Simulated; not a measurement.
# Reflection and absorption of BeS

BeS (space group F4̄3m, No. 216); a = 4.850 Å. The run used r²SCAN, from independent transitions between the bands, on a mesh of 10 × 10 × 10 k-points, with Gaussian lines of 0.17 eV full width. The curves follow from the dielectric function.

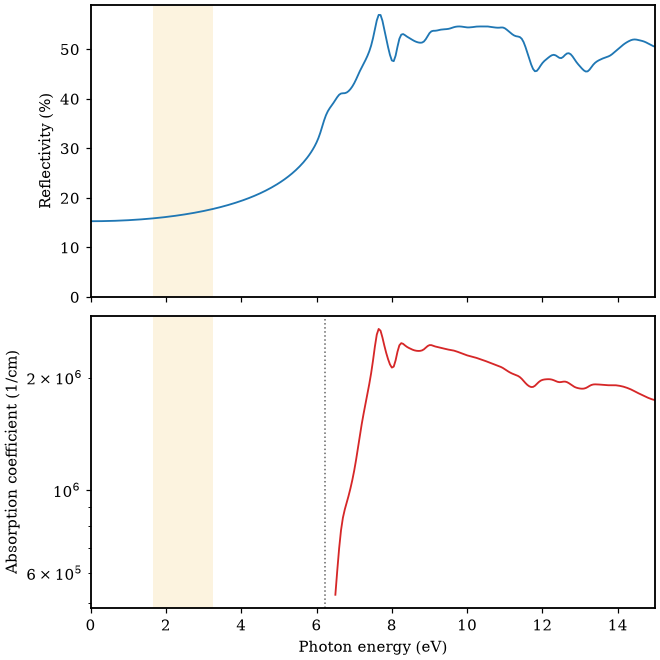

At normal incidence a surface in air reflects 16.1 % of light of 2.0 eV. The dotted line marks the smallest vertical gap on the mesh, 6.23 eV. The absorption curve is drawn from 6.5 eV on, since nearer the gap the width of the lines shapes it. At 7.5 eV the coefficient is 2.2 × 10⁶ per cm, so the intensity falls to 1/e within 4.50 nm. Visible light is shaded. All of it lies below the calculated gap, so a perfect crystal would be colourless at this level.

Small bumps, above all near the onset, can be left over from the k-mesh. Excitons are missing, so measured absorption is stronger near its onset. Local fields are left out too. The smallest gap of all, 3.56 eV on the mesh, is indirect; the weak absorption that sets in there needs phonons and is missing here. r²SCAN as a rule gives too small gaps, so direct absorption probably starts at a higher energy in the real crystal.

Run time: 3.9 s on 4 threads of Intel Xeon Platinum 8488C (Sapphire Rapids), shared host (SCF and optical response, r2SCAN, BeS, 2 atoms, k-mesh 8×8×8, cutoff 500 eV, dense mesh 10×10×10).
